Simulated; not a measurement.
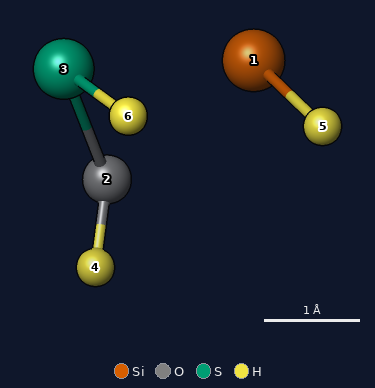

The input geometry (ball-and-stick view, seen at a tilt; atoms are numbered from 1 in the order of the input).

# Run report: SiH3SO (charge +1), single-point calculation

System: SiH3SO, charge +1.
Method: RKS PBE0-D4/def2-TZVPP.

The geometry comes from this level: PBE0-D4/def2-TZVP.

**The input**
```yaml
crystal:
  periodic: [false, false, false]
  atoms:
    - {symbol: Si, position_ang: [-0.531402, 0.610204, -0.716355]}
    - {symbol: O, position_ang: [-0.348824, -1.291252, -0.098282]}
    - {symbol: S, position_ang: [-0.021168, -0.544012, 1.378534]}
    - {symbol: H, position_ang: [0.214172, -2.056389, -0.315336]}
    - {symbol: H, position_ang: [0.967971, 0.641269, -0.961469]}
    - {symbol: H, position_ang: [1.314963, -0.394966, 1.219199]}
basis:
  gaussian: {orbitals: def2-TZVPP}
total_charge: 1
hamiltonian: {xc: pbe0, dispersion: d4}
output: {orbitals: {seedname: orbitals}}
```

Launched with:
```bash
dft run in.yaml --threads 2 --pin off --events-out ev --progress --plain --max-ram 4352MiB
```

**The program's output**
```
Functional definition: PBE0
  name "PBE0"
  cite "Adamo & Barone, J. Chem. Phys. 110, 6158 (1999) doi:10.1063/1.478522"
  cite "Perdew, Burke & Ernzerhof, Phys. Rev. Lett. 77, 3865 (1996) doi:10.1103/PhysRevLett.77.3865"
  parent pbe
  parameter a = 0.25
  parameter kappa = 0.804
  parameter beta = 0.06672455060314922
  exchange = (1 - a)*pbe_x(kappa = kappa, mu = beta*pi^2/3) + a*exact_x
  correlation = pbe_c(beta = beta)
934 factors; their error is unknown
mean field evaluation 1: about -20781.0056 eV, gradient 7.8e1 eV
mean field evaluation 2: about -20743.3426 eV, gradient 1.5e2 eV
mean field evaluation 4: about -20791.2300 eV, gradient 7.3e0 eV
mean field evaluation 8: about -20791.3458 eV, gradient 1.3e-1 eV
mean field evaluation 16: about -20791.3742 eV, gradient 7.8e-5 eV
mean field -20791.37423911 eV, -764.0689103876 hartree, gradient 7.8e-5 eV, S^2 0.000000; 0 other end points of the search recorded, 0 dependent functions left out
reference -20791.37426421 eV, -764.0689113102 hartree; 20, 20 occupied and 137, 137 virtual orbitals, 934 factors
Total energy: -20791.46807050 eV, -764.0723586276 hartree
```

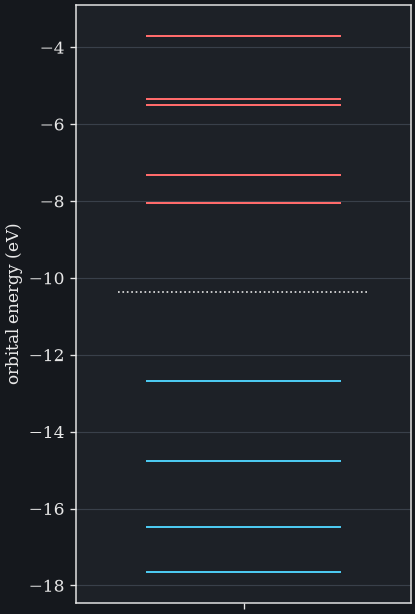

Orbital energies near the frontier; the dotted line parts filled from empty levels, and levels within 0.02 eV of each other stand side by side. Highest filled −12.68 eV, lowest empty −8.06 eV, 4.62 eV apart.

**Results in brief**

| quantity | value |
| --- | --- |
| outcome | converged |
| total energy | −20791.4681 eV |
| mean-field energy | −20791.3743 eV |
| dispersion energy | −0.0938 eV |
| SCF solution under orbital rotations | stable |
| HOMO | −12.68 eV |
| LUMO | −8.06 eV |
| hardware | 2 threads of Arm Neoverse V2, 95 GiB of memory available, shared host |
| wall time | 2 s (CPU time 3.7 s) |
| peak memory | 0.3 GiB |
